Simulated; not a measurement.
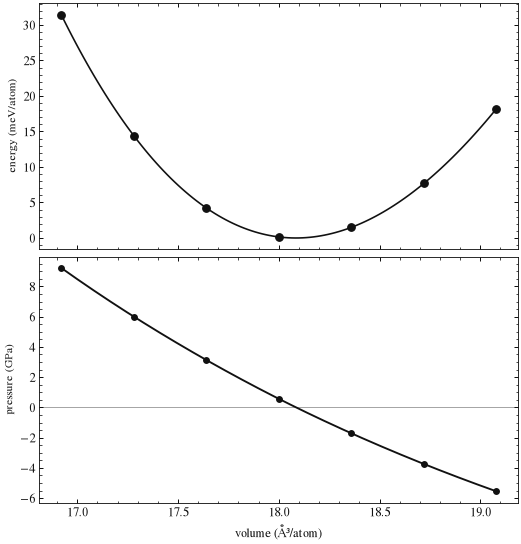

Plotted: energy and pressure against volume for Al₂Au, space group Fm-3m (No. 225).

Structure:
```
Au Al
1.0
     0.00000    3.00000    3.00000
     3.00000    0.00000    3.00000
     3.00000    3.00000    0.00000
Au Al
1 2
Direct
  0.00000 0.00000 0.00000
  0.75000 0.75000 0.75000
  0.25000 0.25000 0.25000
```

Calculation: all-electron LAPW DFT, no spin polarisation; energies at scaled volumes of the given cell, shape and fractions fixed, counted from the fit's minimum, third-order Birch-Murnaghan fit. Level: r2SCAN.

k mesh 8×8×8; occupations Fermi–Dirac; smearing width 0.05 eV; potentials all electron LAPW, scalar relativistic; program settings basis error eV/atom 0.002.

Q: How stiff is the solid, and where is its volume at rest?

A: A third-order Birch–Murnaghan fit gives V0 = 18.09 Å³/atom, B0 = 118 GPa and B′ = 4.8.

Q: How does the pressure vary with volume?

A: It falls from 9.23 GPa at volume 16.92 Å³/atom to −5.55 GPa at 19.08 Å³/atom, and changes sign near 18.09 Å³/atom.

Caveats: spin-orbit coupling left out, heavy elements.

Cost: a run of the r2SCAN equation of state behind this (3 atoms in its input) took 2.2 min on 2 threads of AMD EPYC 7571. The host was shared, and the program was a development build.
